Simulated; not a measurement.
# Ba on the B site in BP: how the atoms around it move

Ba on the B site in BP, a crystal with space group F4̄3m: charge state +1, in a supercell of 54 atoms whose total spin moment was set to 2 μB. The atoms were relaxed with r²SCAN.

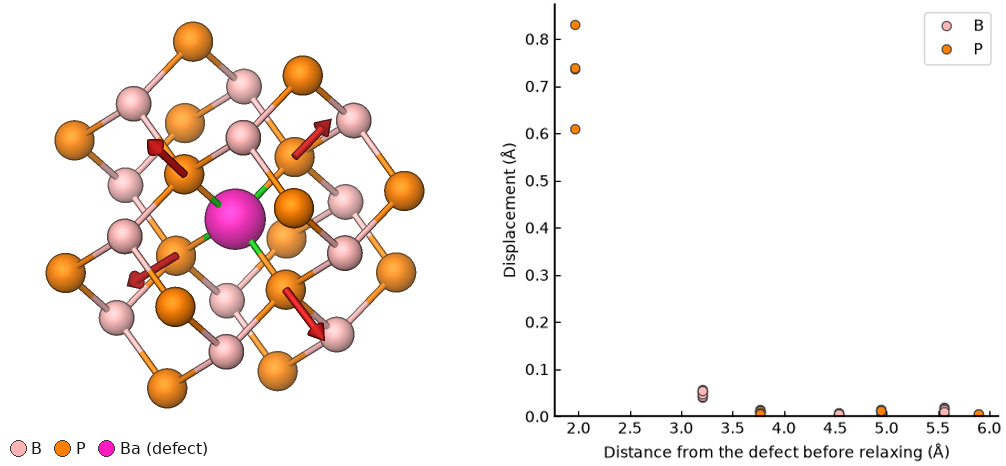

Left: the surroundings of the defect before relaxing, with arrows 2 times as long as the displacements. Right: how far each other atom moves.

The nearest neighbours of the Ba atom are four P. Their distance from it grows from 1.96 to 2.70 Å on average. Ba itself leaves the site's centre by 0.16 Å. The largest displacement of another atom is 0.83 Å; beyond 4.8 Å, half the shortest distance between a defect and its periodic image, no atom moves by more than 0.02 Å.

Run time: 4.1 min on 4 threads of Intel Xeon 6975P-C (Granite Rapids), shared host (relaxation of atoms, r2SCAN, spin-polarised, BaB26P27, 54 atoms, charge +1, k-mesh 2×2×2, cutoff 500 eV).
